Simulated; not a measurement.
# SnS: one crystal, several gaps

SnS in the orthorhombic space group Pnma, a = 11.200 Å, b = 3.987 Å and c = 4.334 Å. Every run used the same cell, in the unnamed code. The cell is the measured one.

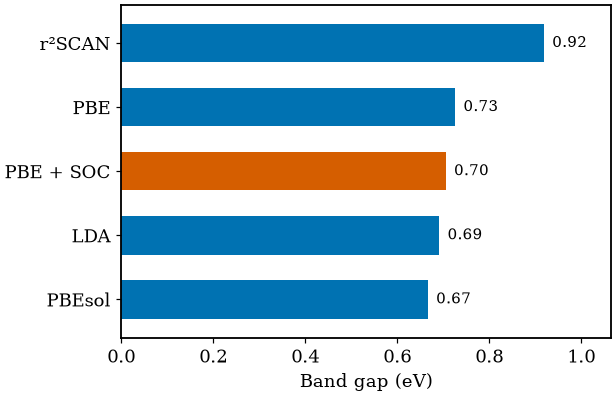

PBEsol gives the smallest gap, 0.67 eV, and r²SCAN the largest, 0.92 eV. Spin–orbit coupling (SOC) lowers the gap of PBE by 0.02 eV.

Values given without a source come from calculations.

Wall times in the study that this comes from, which may hold more runs than are used here (PBEsol, SnS, 8 atoms), all on 4 threads of Arm Neoverse V2, shared host:

| program | run | k-mesh | cutoff | dense mesh | runs | wall time |
| --- | --- | --- | --- | --- | --- | --- |
| unnamed code | SCF | 2×4×4 | 420 eV | – | 1 | 2.7 s |
| unnamed code | relaxation of atoms | 4×8×6 | 420 eV | – | 1 | 44 s |
| unnamed code | SCF, dense-mesh levels and bands, from a saved state | 4×8×6 | 420 eV | 6×12×12 | 1 | 32 s |
| unnamed code | SCF and states at listed k-points, from a saved state | 4×8×6 | 420 eV | – | 3 | 15 to 35 s each |
| BoltzTraP2 | BoltzTraP2 interpolation and integration | – | – | 6×12×12 | 1 | 4.2 s |
| unnamed code | relaxation of atoms and states at listed k-points | 2×6×6 | 420 eV | – | 8 | 23 to 28 s each |
| unnamed code | SCF | 2×6×6 | 420 eV | – | 1 | 7.9 s |
| unnamed code | DFPT phonons | 4×8×6 | 420 eV | – | 1 | 6.3 min |
